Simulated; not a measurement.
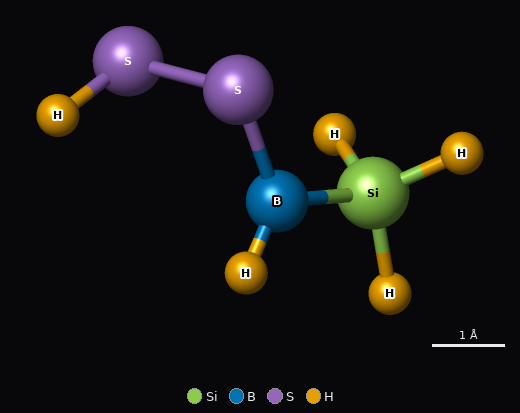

The input geometry (ball-and-stick view, seen at a tilt). Bond lengths as drawn: B–H 1.14 Å, B–S 1.85 Å, B–Si 1.92 Å, H–S 1.47 Å, H–Si 1.44 to 1.53 Å and S–S 2.09 Å.

**Run report: BSiH$_{5}$S$_{2}$, geometry relaxation (part 1 of 2)**

System: BSiH$_{5}$S$_{2}$, SMILES [SiH3]BSS.
Method: RKS PBE-D4/def2-SVP.

The geometry: force-field start. Figures and captions count atoms from 1; the log counts them from 0 in places.

Input file
```yaml
crystal:
  periodic: [false, false, false]
  atoms:
    - {symbol: Si, position_ang: [0.452000, 0.537500, -1.380400]}
    - {symbol: B, position_ang: [-0.254500, -0.739000, -0.130000]}
    - {symbol: S, position_ang: [0.730400, -1.157200, 1.384600]}
    - {symbol: S, position_ang: [-0.129900, 0.353000, 2.552900]}
    - {symbol: H, position_ang: [-0.561000, 0.723700, -2.507800]}
    - {symbol: H, position_ang: [0.570400, 1.887000, -0.705600]}
    - {symbol: H, position_ang: [1.725400, 0.143600, -1.926700]}
    - {symbol: H, position_ang: [-1.245300, -1.258300, -0.327100]}
    - {symbol: H, position_ang: [-1.199000, -0.536700, 3.023000]}
basis:
  gaussian: {orbitals: def2-SVP}
hamiltonian: {xc: pbe, dispersion: d4}
relax: {f_tol: 0.03, max_steps: 200}
```

Launch command:
```bash
dft run in.yaml --threads 2 --pin off --events-out ev --progress --plain --max-ram 4352MiB
```

What the program printed
```
Functional definition: PBE
  name "PBE"
  cite "Perdew, Burke & Ernzerhof, Phys. Rev. Lett. 77, 3865 (1996) doi:10.1103/PhysRevLett.77.3865"
  parent pbe
  parameter kappa = 0.804
  parameter beta = 0.06672455060314922
  exchange = pbe_x(kappa = kappa, mu = beta*pi^2/3)
  correlation = pbe_c(beta = beta)
1050 factors; their error is unknown
mean field evaluation 1: about -30276.4677 eV, gradient 3.1e1 eV
mean field evaluation 2: about -30249.8734 eV, gradient 8.1e1 eV
mean field evaluation 4: about -30280.1851 eV, gradient 6.8e0 eV
mean field evaluation 8: about -30280.2680 eV, gradient 1.3e-1 eV
mean field evaluation 16: about -30280.2681 eV, gradient 4.6e-5 eV
mean field -30280.26805131 eV, -1112.7793261829 hartree, gradient 4.6e-5 eV, S^2 0.000000; 0 other end points of the search recorded, 0 dependent functions left out
the calculation of the forces begins
reference -30280.26808491 eV, -1112.7793274177 hartree; 28, 28 occupied and 65, 65 virtual orbitals, 1050 factors
relax step   1: F+E_penalty+E_count = -30280.51054245 eV  Δ(F+E_penalty+E_count) = +0.000e0 eV  max|allowed force component| = 1.985e0 eV/Å  Δτ_max = 0.0000 Å  (26 SCF iters, accepted)
these checks for a lower state are left out or cut short: starts, cluster_reference, orbital_swaps, neighbouring_geometries, increment
1050 factors; their error is unknown
mean field -30280.78205530 eV, -1112.7982154811 hartree, gradient 1.1e-5 eV, S^2 0.000000; 0 other end points of the search recorded, 0 dependent functions left out
the calculation of the forces begins
reference -30280.78208896 eV, -1112.7982167180 hartree; 28, 28 occupied and 65, 65 virtual orbitals, 1050 factors
relax step   2: F+E_penalty+E_count = -30281.02603930 eV  Δ(F+E_penalty+E_count) = -5.155e-1 eV  max|allowed force component| = 7.608e-1 eV/Å  Δτ_max = 0.1932 Å  (33 SCF iters, accepted)
these checks for a lower state are left out or cut short: starts, cluster_reference, orbital_swaps, neighbouring_geometries, increment
1050 factors; their error is unknown
mean field evaluation 32: about -30281.0537 eV, gradient 8.6e-6 eV
mean field -30281.05367444 eV, -1112.8081973003 hartree, gradient 8.6e-6 eV, S^2 0.000000; 0 other end points of the search recorded, 0 dependent functions left out
the calculation of the forces begins
reference -30281.05370831 eV, -1112.8081985449 hartree; 28, 28 occupied and 65, 65 virtual orbitals, 1050 factors
relax step   3: F+E_penalty+E_count = -30281.30328928 eV  Δ(F+E_penalty+E_count) = -2.772e-1 eV  max|allowed force component| = 6.187e-1 eV/Å  Δτ_max = 0.1983 Å  (32 SCF iters, accepted)
these checks for a lower state are left out or cut short: starts, cluster_reference, orbital_swaps, neighbouring_geometries, increment
1050 factors; their error is unknown
mean field -30281.25426589 eV, -1112.8155689000 hartree, gradient 9.1e-6 eV, S^2 0.000000; 0 other end points of the search recorded, 0 dependent functions left out
the calculation of the forces begins
reference -30281.25429995 eV, -1112.8155701519 hartree; 28, 28 occupied and 65, 65 virtual orbitals, 1050 factors
relax step   4: F+E_penalty+E_count = -30281.50943020 eV  Δ(F+E_penalty+E_count) = -2.061e-1 eV  max|allowed force component| = 6.205e-1 eV/Å  Δτ_max = 0.1907 Å  (34 SCF iters, accepted)
these checks for a lower state are left out or cut short: starts, cluster_reference, orbital_swaps, neighbouring_geometries, increment
1050 factors; their error is unknown
mean field -30281.29311440 eV, -1112.8169965565 hartree, gradient 1.9e-5 eV, S^2 0.000000; 0 other end points of the search recorded, 0 dependent functions left out
the calculation of the forces begins
reference -30281.29314798 eV, -1112.8169977907 hartree; 28, 28 occupied and 65, 65 virtual orbitals, 1050 factors
relax step   5: F+E_penalty+E_count = -30281.55046395 eV  Δ(F+E_penalty+E_count) = -4.103e-2 eV  max|allowed force component| = 4.013e-1 eV/Å  Δτ_max = 0.1832 Å  (27 SCF iters, accepted)
these checks for a lower state are left out or cut short: starts, cluster_reference, orbital_swaps, neighbouring_geometries, increment
1050 factors; their error is unknown
mean field -30281.30983648 eV, -1112.8176110818 hartree, gradient 1.3e-5 eV, S^2 0.000000; 0 other end points of the search recorded, 0 dependent functions left out
the calculation of the forces begins
reference -30281.30987028 eV, -1112.8176123237 hartree; 28, 28 occupied and 65, 65 virtual orbitals, 1050 factors
relax step   6: F+E_penalty+E_count = -30281.56549647 eV  Δ(F+E_penalty+E_count) = -1.503e-2 eV  max|allowed force component| = 3.207e-1 eV/Å  Δτ_max = 0.2000 Å  (33 SCF iters, accepted)
these checks for a lower state are left out or cut short: starts, cluster_reference, orbital_swaps, neighbouring_geometries, increment
1050 factors; their error is unknown
mean field -30281.32935087 eV, -1112.8183282224 hartree, gradient 9.1e-6 eV, S^2 0.000000; 0 other end points of the search recorded, 0 dependent functions left out
the calculation of the forces begins
reference -30281.32938471 eV, -1112.8183294658 hartree; 28, 28 occupied and 65, 65 virtual orbitals, 1050 factors
relax step   7: F+E_penalty+E_count = -30281.58596480 eV  Δ(F+E_penalty+E_count) = -2.047e-2 eV  max|allowed force component| = 9.362e-2 eV/Å  Δτ_max = 0.0455 Å  (28 SCF iters, accepted)
these checks for a lower state are left out or cut short: starts, cluster_reference, orbital_swaps, neighbouring_geometries, increment
1050 factors; their error is unknown
mean field evaluation 64: about -30281.4154 eV, gradient 2.2e-1 eV
mean field -30281.34329226 eV, -1112.8188405589 hartree, gradient 2.5e-5 eV, S^2 0.000000; 0 other end points of the search recorded, 0 dependent functions left out
the calculation of the forces begins
reference -30281.34332593 eV, -1112.8188417962 hartree; 28, 28 occupied and 65, 65 virtual orbitals, 1050 factors
relax step   8: F+E_penalty+E_count = -30281.60049104 eV  Δ(F+E_penalty+E_count) = -1.453e-2 eV  max|allowed force component| = 7.035e-2 eV/Å  Δτ_max = 0.1833 Å  (27 SCF iters, accepted)
these checks for a lower state are left out or cut short: starts, cluster_reference, orbital_swaps, neighbouring_geometries, increment
1050 factors; their error is unknown
mean field -30281.34543542 eV, -1112.8189193185 hartree, gradient 1.2e-5 eV, S^2 0.000000; 0 other end points of the search recorded, 0 dependent functions left out
the calculation of the forces begins
reference -30281.34546910 eV, -1112.8189205564 hartree; 28, 28 occupied and 65, 65 virtual orbitals, 1050 factors
relax step   9: F+E_penalty+E_count = -30281.60294502 eV  Δ(F+E_penalty+E_count) = -2.454e-3 eV  max|allowed force component| = 3.458e-2 eV/Å  Δτ_max = 0.0713 Å  (29 SCF iters, accepted)
these checks for a lower state are left out or cut short: starts, cluster_reference, orbital_swaps, neighbouring_geometries, increment
1050 factors; their error is unknown
mean field -30281.34421057 eV, -1112.8188743062 hartree, gradient 1.1e-5 eV, S^2 0.000000; 0 other end points of the search recorded, 0 dependent functions left out
the calculation of the forces begins
reference -30281.34424423 eV, -1112.8188755432 hartree; 28, 28 occupied and 65, 65 virtual orbitals, 1050 factors
relax step  10: F+E_penalty+E_count = -30281.60183436 eV  Δ(F+E_penalty+E_count) = +1.111e-3 eV  max|allowed force component| = 5.874e-2 eV/Å  Δτ_max = 0.0290 Å  (28 SCF iters, rejected (line search))
these checks for a lower state are left out or cut short: starts, cluster_reference, orbital_swaps, neighbouring_geometries, increment
1050 factors; their error is unknown
mean field -30281.34552255 eV, -1112.8189225204 hartree, gradient 9.2e-6 eV, S^2 0.000000; 0 other end points of the search recorded, 0 dependent functions left out
the calculation of the forces begins
reference -30281.34555622 eV, -1112.8189237580 hartree; 28, 28 occupied and 65, 65 virtual orbitals, 1050 factors
relax step  11: F+E_penalty+E_count = -30281.60324095 eV  Δ(F+E_penalty+E_count) = -2.959e-4 eV  max|allowed force component| = 6.553e-3 eV/Å  Δτ_max = 0.0130 Å  (29 SCF iters, accepted)
1050 factors; their error is unknown
mean field evaluation 96: about -30281.0918 eV, gradient 9.9e0 eV
```

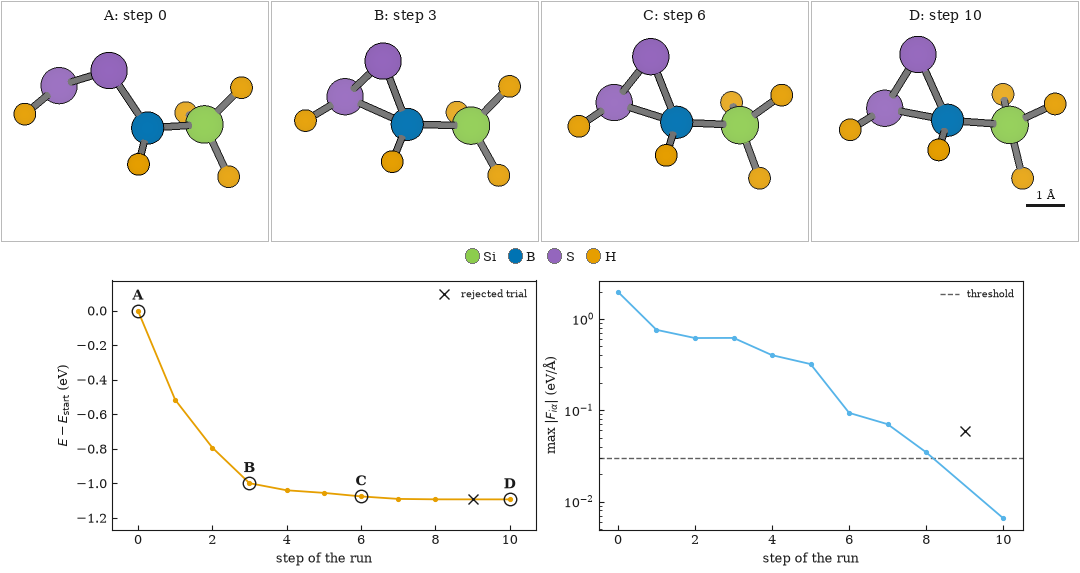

Frames of the relaxation (ball-and-stick view, seen at a tilt) above the curves, on which the letters mark them (the first geometry is step 0 here and step 1 in the log).

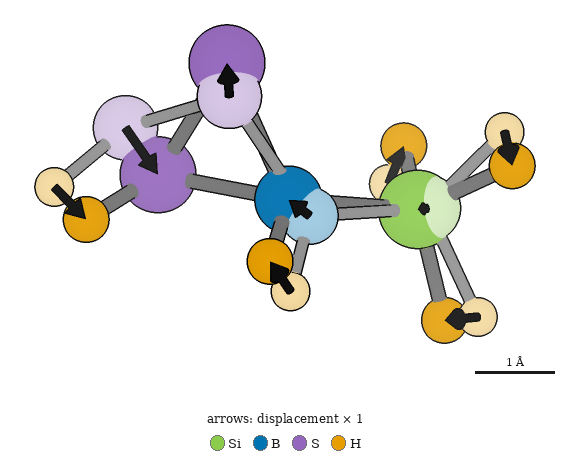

Start (faint) and end (solid) with the displacements as black arrows, at true length (ball-and-stick view, seen at a tilt). The two geometries are laid on each other by the best rigid fit. The energy falls by 1.093 eV in 10 geometry steps. The largest force component goes from 2 to 0.0066 eV/Å. The line search rejected the trial step at point 9 (counted from 0) and went back. The atom that moves furthest after the best rigid fit is S4 (0.74 Å). By element the largest moves are S 0.74 Å, H 0.59 Å, B 0.35 Å, Si 0.14 Å. Distances before and after: B2–S4 2.899 → 2.004 Å, Si1–B2 1.921 → 2.021 Å, S4–H9 1.468 → 1.376 Å, B2–H8 1.136 → 1.217 Å. New bonds form: B2–S4 (2.90 → 2.00 Å). Among the angles that change: B2–S3–S4 94.3° → 59.6°, S3–S4–H9 92.3° → 100.5°, B2–Si1–H5 108.5° → 113.6°. (Atoms are counted from 1 in the order of the input.)

Time and hardware: the run behind this (9 atoms in its input) took 33 s (wall time) on 2 threads of Arm Neoverse N1. The host was shared, so the time is rough. The program was a development build.
